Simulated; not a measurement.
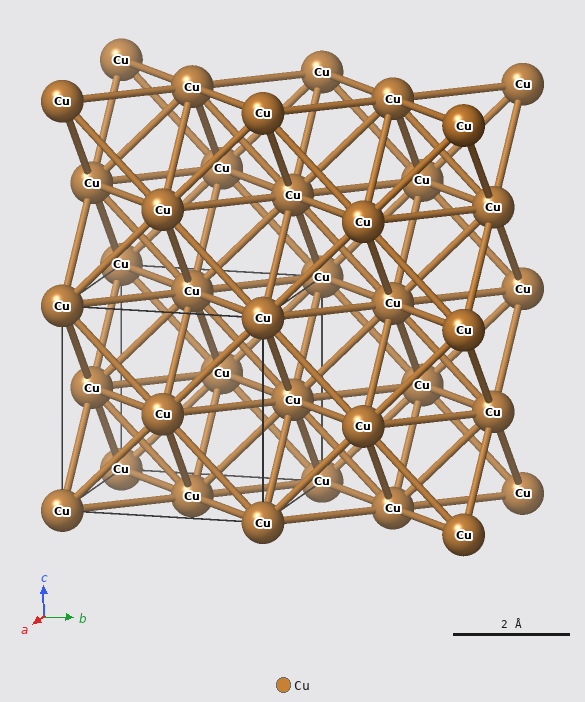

Figure 1. The input geometry (ball-and-stick view of the cell 4 times as large as that of the calculation, set on its symmetry axes, repeated 1 × 2 × 2, seen slightly off an axis). Near neighbours in the crystal (not all of them lie inside the picture): Cu has 12 Cu at 2.57 Å.

# Single-point calculation, with input and output: Cu

- system: Cu (Fm-3m, 1 atom in the cell)
- method: DFT, PBE, plane waves, PAW, spin-polarised

The structure derives from a Materials Project entry.

## The program's output
```
Warning: basis.ecutwfc = 400 eV is below the records' recommended 420 eV, and the density's cutoff is lower with it unless basis.ecutrho_ratio is high enough to keep the records' density cutoff: compare with a run at a higher cutoff
Warning: crystal.symmetry: narrowed to the stabiliser of the k-point mesh — unitary ops 48 → 4; excluded 44 operations that carry a point of the 15×15×16 mesh (shift [0, 0, 0]) off the mesh (the run samples exactly the mesh kpoints.mp_grid names, as under crystal.symmetry.detect: false, and its converged state has the mesh's symmetry, not the crystal's; ε∞, the Born charges and the force constants of a linear response (`dielectric:` by the response, `phonons.method: dfpt`) are averaged over those of the crystal's operations that the state keeps within a tolerance, where `mesh_tensors`, `unaveraged_element` or `gamma_mean_max_change_ev_ang2` stands beside them; a row that `dielectric.field_direction` solves alone is averaged likewise, with nothing beside; a Γ-centred mesh of equal divisions is mapped onto itself by every operation and keeps the whole group, as does a half-shifted one under kpoints.further_shifts: images)
Engine: dft, aarch64-unknown-linux-gnu
Pseudopotentials: kind: paw
Pseudopotential: Cu, paw, valence charge 19, recommended cutoff 420 eV (normal), Cu.paw
Functional definition: PBE
  parameter kappa = 0.804
  parameter beta = 0.06672455060314922
  exchange = pbe_x(kappa = kappa, mu = beta*pi^2/3)
  correlation = pbe_c(beta = beta)
Crystal: 1 atoms, lattice volume = 11.956 Å³
Basis set: ecut = 400 eV, 229 PW (Γ), exchange–correlation on 36×36×36 points (8 copies of the dense FFT grid, shifted against one another)
Bands: 14, of which v1, the nominal top of the filled ones, is band 10 counted from 1 (9 counted from 0)
Symmetry: 4 space group operations
k-points: 968 of 3600
Non-local potential: Cu, projectors of the file, l = 0: 3, l = 1: 2, l = 2: 3, l = 3: 1
PAW form: soft (Blöchl's): semilocal exchange-correlation on the pseudo side does not see the compensation charge
PAW one-centre angular grid: Cu, 590 points (default); XC on 64 Gauss nodes
Initial density: superposition of atomic densities (chi_scale 0.1, normalization cell)
Starting moments: Σ|m| = 0.2 μB on 1 of 1 site
Initial wavefunctions: pseudopotential atomic-orbital guess
Functional: x = pbe(κ = 0.804, μ = 0.2195149727645171), c = pbe(β = 0.06672455060314922)
SCF iter   1: F=—  HF=-6626.075755 eV  |F-HF|=—  |Δ(HF+E_count)|=         —  Δρ=1.51e-1 (↑1.51e-1 ↓1.09e-1)  dr2=4.97e0  dr2_m=5.25e-2  M=0.032 μB ∫|m|=0.046 μB  β_m=0.30  ethr=3.10e-3  ⟨swp⟩=5.3  Hψ=131574  notcnv=0
preconditioner: auto → none  [metal: Δε(μ)=0.004 eV  Ē_g=15.710 eV  σ=0.100 eV  W_gap=0.02  n_scr=0 (ndim 8)  ℏωp=35.6 eV  f_vac=0.000  D(μ)=0.39/eV (n_scr^D=0)]
SCF iter   2: F=—  HF=-6625.402365 eV  |F-HF|=—  |Δ(HF+E_count)|=   6.73e-1  Δρ=6.03e-2 (↑2.57e-2 ↓6.03e-2)  dr2=3.55e-1  dr2_m=3.98e-2  M=0.014 μB ∫|m|=0.020 μB  β_m=0.30  ethr=3.10e-3  ⟨swp⟩=2.6  Hψ=70108  notcnv=0  defer=744
SCF iter   3: F=—  HF=-6625.196722 eV  |F-HF|=—  |Δ(HF+E_count)|=   2.06e-1  Δρ=2.68e-2 (↑2.68e-2 ↓7.36e-3)  dr2=8.02e-2  dr2_m=1.99e-2  M=0.013 μB ∫|m|=0.020 μB  β_m=0.30  ethr=1.87e-3  ⟨swp⟩=2.1  Hψ=59367  notcnv=0  defer=799
SCF iter   4: F=—  HF=-6625.172031 eV  |F-HF|=—  |Δ(HF+E_count)|=   2.47e-2  Δρ=1.18e-2 (↑1.18e-2 ↓8.66e-3)  dr2=1.04e-3  dr2_m=1.15e-2  M=0.009 μB ∫|m|=0.015 μB  β_m=0.30  ethr=4.22e-4  ⟨swp⟩=2.1  Hψ=37863  notcnv=0  defer=799
SCF iter   5: F=—  HF=-6625.172467 eV  |F-HF|=—  |Δ(HF+E_count)|=   4.37e-4  Δρ=8.89e-3 (↑6.54e-3 ↓8.89e-3)  dr2=3.96e-4  dr2_m=6.51e-3  M=0.007 μB ∫|m|=0.011 μB  β_m=0.30  ethr=5.48e-6  ⟨swp⟩=2.1  Hψ=35788  notcnv=0  defer=799
SCF iter   6: F=—  HF=-6625.172862 eV  |F-HF|=—  |Δ(HF+E_count)|=   3.95e-4  Δρ=6.35e-3 (↑5.24e-3 ↓6.35e-3)  dr2=8.90e-5  dr2_m=3.67e-3  M=0.005 μB ∫|m|=0.009 μB  β_m=0.30  ethr=2.09e-6  ⟨swp⟩=1.0  Hψ=26313  notcnv=0  defer=799
Mixer restart at iter 6: flushing history
spin-set hold released at iteration 6 (site moments contracting): the magnetisation degrees of freedom join the quasi-Newton model from the next iteration; the mixer history was flushed
SCF iter   7: F=—  HF=-6625.173062 eV  |F-HF|=—  |Δ(HF+E_count)|=   2.00e-4  Δρ=4.44e-3 (↑4.26e-3 ↓4.44e-3)  dr2=2.72e-6  dr2_m=2.08e-3  M=0.004 μB ∫|m|=0.007 μB  β_m=0.65  ethr=4.68e-7  ⟨swp⟩=1.6  Hψ=30877  notcnv=0  defer=799
SCF iter   8: F=—  HF=-6625.173743 eV  |F-HF|=—  |Δ(HF+E_count)|=   6.80e-4  Δρ=2.70e-3 (↑2.24e-3 ↓2.70e-3)  dr2=1.59e-3  dr2_m=5.82e-6  M=-0.000 μB ∫|m|=0.001 μB  β_m=0.44  ethr=1.43e-8  ⟨swp⟩=3.0  Hψ=55455  notcnv=0  defer=799
SCF iter   9: F=—  HF=-6625.173324 eV  |F-HF|=—  |Δ(HF+E_count)|=   4.19e-4  Δρ=1.27e-4 (↑1.27e-4 ↓7.63e-5)  dr2=1.72e-6  dr2_m=5.40e-7  M=-0.000 μB ∫|m|=0.001 μB  β_m=0.71  ethr=1.43e-8  ⟨swp⟩=3.0  Hψ=55457  notcnv=0  defer=799
SCF iter  10: F=—  HF=-6625.173325 eV  |F-HF|=—  |Δ(HF+E_count)|=   1.27e-6  Δρ=7.38e-5 (↑7.38e-5 ↓3.49e-5)  dr2=5.78e-7  dr2_m=1.24e-7  M=-0.000 μB ∫|m|=0.000 μB  β_m=0.86  ethr=9.06e-9  ⟨swp⟩=1.0  Hψ=26921  notcnv=0  defer=799
SCF iter  11: F=—  HF=-6625.173325 eV  |F-HF|=—  |Δ(HF+E_count)|=   1.58e-7  Δρ=1.01e-5 (↑3.62e-6 ↓1.01e-5)  dr2=6.23e-9  dr2_m=3.68e-9  M=-0.000 μB ∫|m|=0.000 μB  β_m=0.93  ethr=5.26e-10  ⟨swp⟩=4.2  Hψ=97837  notcnv=0
SCF iter  12: F=—  HF=-6625.173325 eV  |F-HF|=—  |Δ(HF+E_count)|=   5.11e-9  Δρ=1.18e-6 (↑1.18e-6 ↓8.90e-7)  dr2=7.37e-12  dr2_m=1.16e-10  M=-0.000 μB ∫|m|=0.000 μB  β_m=0.96  ethr=3.28e-11  ⟨swp⟩=3.0  Hψ=66173  notcnv=0
SCF iter  13: F=-6625.173325 eV  HF=-6625.173325 eV  |F-HF|=1.82e-12  |Δ(HF+E_count)|=  2.06e-10  Δρ=5.51e-8 (↑5.51e-8 ↓3.26e-8)  dr2=4.87e-14  dr2_m=1.99e-13  M=-0.000 μB ∫|m|=0.000 μB  ethr=1.00e-12  ⟨swp⟩=2.0  Hψ=49556  notcnv=0
SCF 1 converged in 13 iterations: F = -6625.173325 eV  dr2 = 4.87e-14
  greatest PAW one-centre occupation: 1.000 electrons in one spin orbital (limit 2), on the Cu atom at site 0 (counted from 0), in its partial waves of l = 0
```

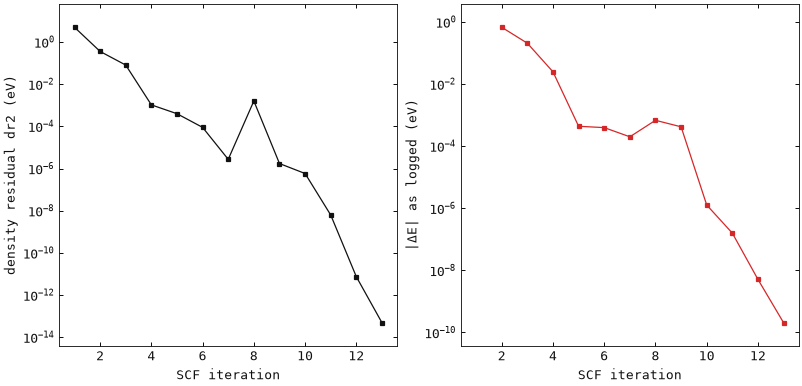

Figure 2. Convergence of the self-consistent field: density residual dr2 and size of the energy change against the SCF iteration. The residual comes down, with one marked jump up, by a factor of about 600, at step 8.

```
WARN: the starting moments were not kept: the SCF closed with an absolute magnetisation of 4.0e-7 μB, where they sum to 0.2 μB in size (1 site). That is at most 0.1 of that sum. Measured as dr2_m measures the in/out step, that magnetisation stands 8.6e-14 eV from none, at or under the dr2_threshold of 1.0e-7 eV: it is no larger than a step whose dr2_m would equal this threshold. The system may hold no moment; this SCF shows only that its start led to no more than that. To try another start: raise the starting moments (crystal.atoms[].spin, magnetization.per_species, magnetization.initial_magnetization, or on a non-collinear deck that types none of these the spinor_matrix: blocks that start its atoms; where the total moment is fixed, keep their sum and leave initial_magnetization as it is; typed ones take the place of any that the run laid by itself, positive ones on a crystal's lanthanoids without a Hubbard term where scf.initial_density.shell_occupations: [] is typed) or, if the notice of its spin-set hold's release reads "site moments contracting" or "site moments show no strong build", lengthen the hold (scf.mixing.spin_hold: { on: { confirm: 4 } }). Each may lead to a state that holds a moment. A second SCF, from the converged charge density, with the starting moments and any scf.initial_density.shell_occupations laid on it anew, would have followed, and was not run: the deck does not ask for one (magnetization.retry_lost_moments is false, the default). To let it run, set magnetization.retry_lost_moments: true and run the deck again, where that key's refused combinations let it; where memory then withholds it, that run's warning says so.
SCF converged after 13 iterations
Magnetization: -0.0000 μB (9.5000 up, 9.5000 down)
Absolute magnetization: 0.0000 μB (∫|ρ↑−ρ↓|, with the PAW one-centre terms)
Spin contamination: 0.0000 ħ² per cell (⟨S²⟩ above its minimum at these occupations)
Per-site moments (μB) at R_I (Å): [(2.6870909181467945e-8, 1.0587465018805051)]
Free energy (F): -6625.173325 eV
Harris-Foulkes:  -6625.173325 eV  (|F-HF|=1.82e-12)
Internal energy: -6625.171515 eV  (E = F + TS)
E sigma→0 (E₀):  -6625.172420 eV
Entropy (-TS):   -0.001810 eV (-1.810 meV/atom)
Fermi energy:    16.560183 eV
--- Per-component energies (eV) ---
  E_band       = -363.736160
  E_kinetic    = 299.785026
  E_local      = -4072.768104  (includes V_loc(G=0)·N_el)
  E_nonlocal   = 389.814919
  E_hartree    = 1793.382064
  E_xc         = -89.487013
  E_vxc        = -115.476111  (∫ρ·V_xc dr)
  E_paw        = -1662.888482  (= ΣΔE_a)
  E_vpaw       = -451.856433  (= ΣTr[D̂ρ^β])
  E_aug_tail   = 0.000396  (compensation charges beyond the density's cutoff)
  E_ewald      = -3283.010321
  E_smearing   = -0.001810  (= −TS)
  E_closure    = -0.000000  (closes the sum)
  Σ components = -6625.173325   (vs F -6625.173325, Δ=0.00e0)
--- Forces (eV/Å), atoms counted from 1 ---
  atom   1  Cu     0.00000000     0.00000000    -0.00000000
  max |Σ_I F_I| component: 2.47e-32 eV/Å
--- Stress (GPa, compression-positive) ---
       -0.464087       0.053413       0.053308
        0.053413      -0.525763       0.030777
        0.053308       0.030777       0.905538
  P = ⅓ Tr σ = -0.0281 GPa (-0.281 kbar)
--- Band table (eV; the first three rows and the last of 1936) ---
  k-point 0 ↑: bands = ["-96.0434", "-53.3619", "-53.3610", "-53.3512", "7.1885", "13.5358", "13.5371", "13.5419", "14.3554", "14.3559", "39.0133", "41.4222", "41.4227", "41.4230"]
  k-point 1 ↑: bands = ["-96.0428", "-53.3625", "-53.3616", "-53.3551", "7.3299", "13.5121", "13.5624", "13.5636", "14.3452", "14.3457", "38.0856", "40.0087", "40.9872", "40.9874"]
  k-point 2 ↑: bands = ["-96.0415", "-53.3666", "-53.3642", "-53.3628", "7.7477", "13.4330", "13.6279", "13.6289", "14.3278", "14.3281", "35.1303", "39.5732", "40.2320", "40.2320"]
  k-point 967 ↓: bands = ["-96.0303", "-53.4606", "-53.3797", "-53.3690", "11.5495", "13.4657", "13.5421", "14.5090", "14.9189", "16.0117", "20.2240", "36.4184", "37.0165", "38.1050"]
```

This output came from the following input.

## Input
```yaml
crystal:
  lattice:
    - [2.5666581864, 0.0, 0.0]
    - [-1.2833290932, 2.2227911922, 0.0]
    - [1.2833290932, 0.7409303974, 2.0956676336]
  atoms:
    - { symbol: Cu, position: [0.0, 0.0, 0.0], spin: 0.2 }
basis:
  ecutwfc: "400 eV"
kpoints:
  mp_grid: { grid: [15, 15, 16] }
hamiltonian:
  xc: pbe
scf:
  occupations: { method: gaussian, width: 0.1 }
output:
  forces: true
  eigenvalues: true
  stress: true
magnetization:
  spin_polarized: true
```

Launched with:
```bash
dft run input.yaml --threads 4 --pin off --max-ram 8192MiB --backend cpu --events-out ev --progress --plain --runs-dir out
```

## Key numbers

| quantity | value |
| --- | --- |
| outcome | converged |
| space group (tolerance 0.01 Å) | Fm-3m (225) |
| electrons treated | 19 |
| free energy | −6625.1733 eV |
| Fermi energy | 16.560 eV |
| gap on the k-point mesh | none (metallic) |
| net moment of the cell | 0.00 μB |
| integrated absolute moment | 0.00 μB |
| pressure | −0.03 GPa |
| largest force (length of the vector) | under 0.001 eV/Å |
| hardware | 4 threads of Arm Neoverse V1, 24 GiB of memory available, shared host |
| wall time | 8.4 s (CPU time 30 s) |
| peak memory | 0.53 GiB |

Settings chosen away from the usual ones: basis.ecutwfc set to 400 eV (from 420); magnetization set to {"spin_polarized": true}. These settings are looser than, or depart from, a standard set-up, so the numbers are not reference values for this system. The program warns: the cutoff is below the recommended one; some starting moments were not kept; the k-point mesh lowers the symmetry that the run can use.
